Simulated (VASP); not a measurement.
# Dielectric function of KBr, part 3 of 3

What does the band structure of KBr give for its optical response? The cell is of the rock-salt type, one of the forms listed for this formula. The start is a cell from a database of measured crystal structures.

VASP 6.6.1, plane waves and PAW; the level of theory is named at each step.

So far, gap on the k-mesh (eV): step 2 (ground state) 4.43; step 3 (spectrum) 4.43. Also mean electronic dielectric tensor with local fields: step 4 (static response with local fields) 2.55.

## 5. Spectrum at r2SCAN

This step: r2SCAN; plane waves and PAW (Br, K_sv) (VASP 6.6.1).

The spectrum is made again with r2SCAN.

The input, INCAR:

```
SYSTEM = KBr
PREC = Accurate
ENCUT = 400
EDIFF = 1E-07
NELM = 100
ISMEAR = 0
SIGMA = 0.05
LREAL = .FALSE.
ALGO = Normal
METAGGA = R2SCAN
LASPH = .TRUE.
NBANDS = 40
LWAVE = .FALSE.
LCHARG = .FALSE.
KPAR = 4
LOPTICS = .TRUE.
NEDOS = 2000
CSHIFT = 0.1
```

The input, POSCAR:

```
KBr
1.0
    0.0000000000      3.3000000000      3.3000000000
    3.3000000000      0.0000000000      3.3000000000
    3.3000000000      3.3000000000      0.0000000000
Br K
1 1
Direct
    0.5000000000      0.5000000000      0.5000000000
    0.0000000000      0.0000000000      0.0000000000
```

The input, KPOINTS:

```
Automatic mesh
0
Gamma
9 9 9
0 0 0
```

PAW data sets: Br and K_sv (PBE family, release 64).

The run is started by

```
> mpirun -np 4 vasp_std
```

Log:

```text
[banner, memory and clock lines left out]
running    4 mpi-ranks, on    1 nodes
 distrk:  each k-point on    1 cores,    4 groups
 distr:  one band on    1 cores,    1 groups

 POSCAR found type information on POSCAR BrK
 POSCAR found :  2 types and       2 ions
|                                                                             |
|               ----> ADVICE to this user running VASP <----                  |
|                                                                             |
|     You enforced a specific xc type in the INCAR file but a different       |
|     [... a line on the potential file left out ...]
|     I HOPE YOU KNOW WHAT YOU ARE DOING!                                     |
|                                                                             |

 LDA part: xc-table for (None), standard interpolation
 POSCAR, INCAR and KPOINTS ok, starting setup
 FFT: planning ... GRIDC
 FFT: planning ... GRID_SOFT
 FFT: planning ... GRID
 WAVECAR not read
 entering main loop
       N       E                     dE             d eps       ncg     rms          rms(c)
DAV:   1     0.838541235957E+02    0.83854E+02   -0.48564E+03  2800   0.295E+02
DAV:   2    -0.228858476908E+02   -0.10674E+03   -0.97866E+02  3448   0.113E+02
DAV:   3    -0.269262307927E+02   -0.40404E+01   -0.39972E+01  3776   0.188E+01
DAV:   4    -0.270133944854E+02   -0.87164E-01   -0.87066E-01  3592   0.234E+00
DAV:   5    -0.270148461493E+02   -0.14517E-02   -0.14516E-02  3560   0.258E-01    0.293E+00
DAV:   6    -0.232568172081E+02    0.37580E+01   -0.57219E-01  3928   0.317E+00    0.167E+00
DAV:   7    -0.232305597726E+02    0.26257E-01   -0.50739E-02  3528   0.100E+00    0.833E-01
DAV:   8    -0.232406296577E+02   -0.10070E-01   -0.93974E-03  3248   0.284E-01    0.502E-01
DAV:   9    -0.232467313935E+02   -0.61017E-02   -0.45032E-03  3056   0.246E-01    0.156E-01
DAV:  10    -0.232466165748E+02    0.11482E-03   -0.67343E-05  3328   0.323E-02    0.691E-02
DAV:  11    -0.232467433422E+02   -0.12677E-03   -0.82766E-05  3144   0.339E-02    0.456E-03
DAV:  12    -0.232467434097E+02   -0.67542E-07   -0.11394E-06  3576   0.349E-03    0.284E-03
DAV:  13    -0.232467433572E+02    0.52548E-07   -0.21015E-07  3208   0.165E-03
   1 F= -.23246743E+02 E0= -.23246743E+02  d E =-.862912E-11
 optical routines
 imaginary and real dielectric function
 direction            1
 direction            2
 direction            3
```

It took 31 s on 4 MPI ranks of Intel Xeon 6975P-C (Granite Rapids), shared host; peak memory 0.82 GiB.

Parts of OUTCAR (step 5):

```text
   NELECT =      16.0000    total number of electrons

 E-fermi :  -1.9457

 k-point     1 :       0.0000    0.0000    0.0000
  band No.  band energies     occupation
    ...
      4     -13.7365      2.00000
      5     -13.7365      2.00000
      6      -2.1483      2.00000
      7      -2.1483      2.00000
      8      -2.1483      2.00000
      9       2.9303      0.00000
     10       6.0869      0.00000
     11       6.0869      0.00000
     12       6.0869      0.00000
     13       7.0687      0.00000
    ...

  Total        0.0263936      0.0263936      0.0263936      0.0000000      0.0000000      0.0000000
  in kB        0.5883528      0.5883528      0.5883528      0.0000000      0.0000000      0.0000000
  external PRESSURE =       0.5883528 kB  Pullay stress =       0.0000000 kB

 POSITION                                       TOTAL-FORCE (eV/Angst)
 -----------------------------------------------------------------------------------
      3.30000      3.30000      3.30000        -0.000000      0.000000      0.000000
      0.00000      0.00000      0.00000         0.000000     -0.000000     -0.000000
 -----------------------------------------------------------------------------------
    total drift:                               -0.000000      0.000000      0.000000

  FREE ENERGIE OF THE ION-ELECTRON SYSTEM (eV)
  ---------------------------------------------------
  free  energy   TOTEN  =       -23.2467433572 eV

  energy  without entropy=      -23.2467433572  energy(sigma->0) =      -23.24674336

 plasma frequency squared (from intraband transitions) (eV^2)
  --------------------------------------------------------------------------------------
       0.000       0.000       0.000
      -0.000       0.000       0.000
       0.000      -0.000       0.000

[... 8 parts as in an earlier step ...]

[... 8 further parts left out ...]
```

The PAW data sets were made with PBE, which is usual practice but a small mismatch for other functionals.

This step gave:

```
free energy (TOTEN)            : -23.25 eV
Fermi energy                   : -1.946 eV
pressure                       : 0.05884 GPa
gap on the k-mesh              : 5.079 eV
least direct gap on the k-mesh : 5.079 eV
```

The imaginary dielectric function, xx has structure finer than the step of the table below, so its rows give means over 1 eV, whole bins alone (the curve runs from 0 to 25.0 eV). Peaks (eV: height): 7.5: 4.53, 8.7: 3.02, 10.2: 4.37, 10.7: 3.67, 15.7: 1.81, 22.0: 1.97, 23.5: 1.68.

Absorption under the direct gap is the tail of the CSHIFT broadening, and fine structure depends on the mesh. Imaginary dielectric function, xx against photon energy; means over each step:

```csv
photon energy (eV),"imaginary dielectric function, xx"
1,0.00393
2,0.00877
3,0.0161
4,0.0315
5,0.202
6,0.751
7,2.52
8,3.29
9,2.06
10,3.53
11,2.59
12,0.989
13,0.930
14,0.568
15,0.946
16,1.39
17,0.570
18,0.448
19,0.886
20,0.746
21,0.978
22,1.64
23,1.17
24,1.07
```

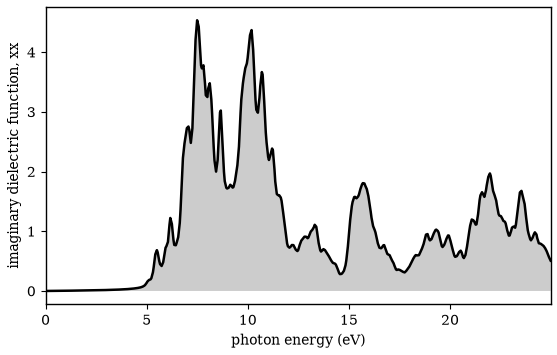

Imaginary dielectric function, xx, plotted against photon energy.

The real dielectric function, xx by photon energy:

| photon energy (eV) | real dielectric function, xx |
| --- | --- |
| 0.0 | 2.63 |
| 2.5 | 2.76 |
| 5.0 | 3.56 |
| 7.5 | 3.48 |
| 10.0 | 1.99 |
| 12.5 | 0.550 |
| 15.0 | 1.92 |
| 17.5 | 0.743 |
| 20.0 | 0.825 |
| 22.5 | 0.301 |

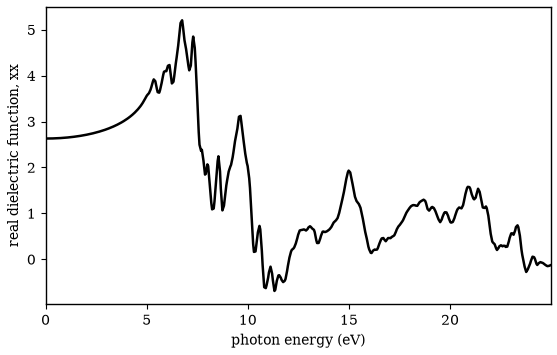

Real dielectric function, xx against photon energy.

## 6. Outcome

```
PBE, independent particles    : eps xx at zero frequency 2.82, centre of weight of eps2 xx, over the range kept, at 12.47 eV, mesh 9×9×9
r2SCAN, independent particles : eps xx at zero frequency 2.63, centre of weight of eps2 xx, over the range kept, at 13.26 eV, mesh 9×9×9
PBE, with local fields        : eps 2.55, 2.55, 2.55
```

In words: Local fields, and the bands above those summed, take the mean static value from 2.82 to 2.55. Excitons and quasiparticle shifts are absent, so the onset can't be set against measurement and its shape can differ. Spin-orbit coupling is left out; with Br in the cell it can split or shift band edges, by an amount that depends on which atoms form them and isn't tested here.

[Lines on the potential files, build, host, timing and source positions are cut from VASP's logs without a mark.]

[Logs are printed without paths, hosts, clocks, repeated set-up lines and the standing remarks that a program may print on its own settings, such as how far it seeks lower states.]

[Hosts, paths, dates, database ids (printed as entryN), source tags and the programs' standing remarks are cut or masked in the printed files.]
